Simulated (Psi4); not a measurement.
# PH3 (phosphine) at SVWN5/aug-cc-pVTZ

Aim: the energy change on altering one bond length of PH3 (phosphine) at SVWN5/aug-cc-pVTZ, from 2 runs. 

The results are computed with Psi4 1.11.

1 further run of the same task is left out (set aside as unsound or not needed).

**Experimental background.**

From NIST CCCBDB, for the gas: dipole moment 0.58 D.

How close the calculation comes is told below.

**1. Starting point**

The species is PH3 (4 atoms), meant as a singlet with charge 0. SMILES: `P`. The shape is that of a PBE0-D4/def2-TZVP optimisation.

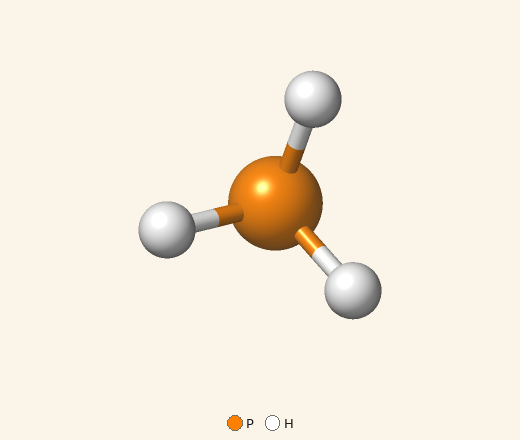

The structure, seen from a chosen angle (phosphorus orange, hydrogen white).

**2. Energy and gradient at SVWN5/aug-cc-pVTZ**

Contents of h3p.inp:

```
memory 1.6 GB

molecule system {
  0 1
  P      0.65384524    -0.61699558    -0.62890085
  H      1.19222821    -0.06425069     1.94074873
  H     -1.90011962    -1.25288842    -0.10809233
  H      0.05423514     1.93413469    -1.20356657
  units bohr
  symmetry c1
  no_reorient
  no_com
}

set basis aug-cc-pVTZ
set puream true
set e_convergence 1e-09
set d_convergence 1e-08
set scf_type pk
set dft_radial_points 99
set dft_spherical_points 590

gradient('scf', dft_functional={"name": "SVWN5", "x_functionals": {"LDA_X": {}}, "c_functionals": {"LDA_C_VWN": {}}})
```

The run is started by

```console
$ psi4 -n 1 h3p.inp h3p.out
```

h3p.out:

```text
[...]
  Running in c1 symmetry.
[...]
  Nuclear repulsion =   17.542621848700300
[...]
  Multiplicity = 1
[...]
  Nalpha       = 9
  Nbeta        = 9
[...]
    Number of basis functions: 119
[...]
   @RKS iter   1:  -341.75705112548235   -1.43298e-01   3.70567e-03 DIIS/ADIIS
[...]
   @RKS iter   9:  -341.85820146900005   -6.48015e-12   9.11140e-09 DIIS
[...]
    Orbital Energies [Eh]
    ---------------------
    Doubly Occupied:
       1A    -76.013646     2A     -6.273846     3A     -4.523454
       4A     -4.523454     5A     -4.519010     6A     -0.589901
       7A     -0.346764     8A     -0.346733     9A     -0.249116
[...]
  @RKS Final Energy:  -341.85820146900005
   => Energetics <=
    Nuclear Repulsion Energy =             17.5426218487002998
    One-Electron Energy =                -508.4300410868977451
    Two-Electron Energy =                 171.9965814997986797
    DFT Exchange-Correlation Energy =     -22.9673637306012850
    Empirical Dispersion Energy =           0.0000000000000000
    VV10 Nonlocal Energy =                  0.0000000000000000
    Total Energy =                       -341.8582014690000506
[...]
 Multipole Moments:
 ------------------------------------------------------------------------------------
     Multipole            Electronic (a.u.)      Nuclear  (a.u.)        Total (a.u.)
 ------------------------------------------------------------------------------------
 L = 1.  Multiply by 2.5417464519 to convert [e a0] to [Debye]
 Dipole X            :         -9.3130179            9.1540223           -0.1589956
 Dipole Y            :          8.7880107           -8.6379381            0.1500726
 Dipole Z            :          8.9573143           -8.8044229            0.1528914
 Magnitude           :                                                    0.2667904
[...]
  -Total Gradient:
     Atom            X                  Y                   Z
    ------   -----------------  -----------------  -----------------
       1       -0.006478008322     0.006124476922     0.006208886360
       2       -0.000110483476    -0.001604811457    -0.004843884922
       3        0.004858184156     0.000297845506    -0.001556146363
       4        0.001730264437    -0.004817457297     0.000190935311
[...]
```

Run time: 31 s. Hardware: 1 thread of Intel Xeon Platinum 8259CL at 2.50GHz (Skylake/Cascade Lake), shared host; peak memory 0.89 GiB.

**3. The distorted shape at the same level**

Contents of calc.in:

```
memory 1600 mb

molecule m {
  0 1
  P      0.504648    -1.001493    -0.180752
  H      0.789548    -0.708993     1.179048
  H     -0.846852    -1.337993     0.094848
  H      0.028700     1.023500    -0.636900
  symmetry c1
}

set globals {
  basis                aug-cc-pVTZ
  puream               true
  e_convergence        1e-09
  d_convergence        1e-08
  scf_type             pk
  dft_radial_points    99
  dft_spherical_points 590
}

gradient("scf", dft_functional={"name": "SVWN5", "x_functionals": {"LDA_X": {}}, "c_functionals": {"LDA_C_VWN": {}}})
```

The run is started by

```console
$ psi4 -i calc.in -o calc.out -n 1
```

calc.out:

```text
[...]
  Running in c1 symmetry.
[...]
  Nuclear repulsion =   15.569137306333705
[...]
  Multiplicity = 1
[...]
  Nalpha       = 9
  Nbeta        = 9
[...]
    Number of basis functions: 119
[...]
   @RKS iter   1:  -341.65872579160839   -1.83669e-01   3.89411e-03 DIIS/ADIIS
[...]
   @RKS iter  11:  -341.79023051836208   -8.52651e-13   1.80499e-09 DIIS
[...]
    Orbital Energies [Eh]
    ---------------------
    Doubly Occupied:
       1A    -76.046670     2A     -6.300542     3A     -4.552244
       4A     -4.549497     5A     -4.545942     6A     -0.577475
       7A     -0.353931     8A     -0.294635     9A     -0.253638
[...]
  @RKS Final Energy:  -341.79023051836208
   => Energetics <=
    Nuclear Repulsion Energy =             15.5691373063337046
    One-Electron Energy =                -504.2527203953019921
    Two-Electron Energy =                 169.7397220316706239
    DFT Exchange-Correlation Energy =     -22.8463694610643842
    Empirical Dispersion Energy =           0.0000000000000000
    VV10 Nonlocal Energy =                  0.0000000000000000
    Total Energy =                       -341.7902305183620797
[...]
 Multipole Moments:
 ------------------------------------------------------------------------------------
     Multipole            Electronic (a.u.)      Nuclear  (a.u.)        Total (a.u.)
 ------------------------------------------------------------------------------------
 L = 1.  Multiply by 2.5417464519 to convert [e a0] to [Debye]
 Dipole X            :          1.2533574           -1.3595593           -0.1062019
 Dipole Y            :         -1.8596368            1.7459926           -0.1136441
 Dipole Z            :         -0.8131612            1.0393602            0.2261990
 Magnitude           :                                                    0.2745174
[...]
  -Total Gradient:
     Atom            X                  Y                   Z
    ------   -----------------  -----------------  -----------------
       1        0.004548753337    -0.052831307679     0.023764156623
       2        0.001146682570    -0.003756443082    -0.005931995604
       3        0.006482159215    -0.001710558019    -0.002402317918
       4       -0.012177523509     0.058298270646    -0.015429927955
[...]
```

Run time: 32 s. Hardware: 1 thread of Intel Xeon Platinum 8259CL at 2.50GHz (Skylake/Cascade Lake), shared host; peak memory 0.89 GiB.

**4. What came out**

At SVWN5/aug-cc-pVTZ:

| quantity | value |
| --- | --- |
| first shape: total energy | -341.85820 Eh |
| first shape: dipole moment | 0.68 D |
| first shape: HOMO energy | -6.78 eV |
| first shape: LUMO energy | -0.68 eV |
| first shape: HOMO–LUMO gap | 6.10 eV |
| first shape: largest force on an atom | 0.559 eV/Å |
| distorted shape: total energy | -341.79023 Eh |
| distorted shape: dipole moment | 0.70 D |
| distorted shape: HOMO energy | -6.90 eV |
| distorted shape: LUMO energy | -3.21 eV |
| distorted shape: HOMO–LUMO gap | 3.70 eV |
| distorted shape: largest force on an atom | 3.164 eV/Å |
| energy change with the P1–H4 bond stretched from 1.420 to 2.130 Å | 1.850 eV |

What this shows: One bond (distorted shape) is far stretched, which a spin-restricted single reference describes badly; a broken-symmetry solution may lie lower. With the P1–H4 bond stretched from 1.420 to 2.130 Å the energy rises by 1.85 eV (43 kcal/mol). The first shape isn't relaxed at this level, so the change isn't measured from a minimum. A restricted reference can't describe the breaking bond well at this length. The largest force (first shape) is 0.56 eV/Å: the shape isn't a stationary point for this species at this level. The measured dipole moment is 0.58 D (NIST CCCBDB); the computed value is 0.10 D (17 %) too high.
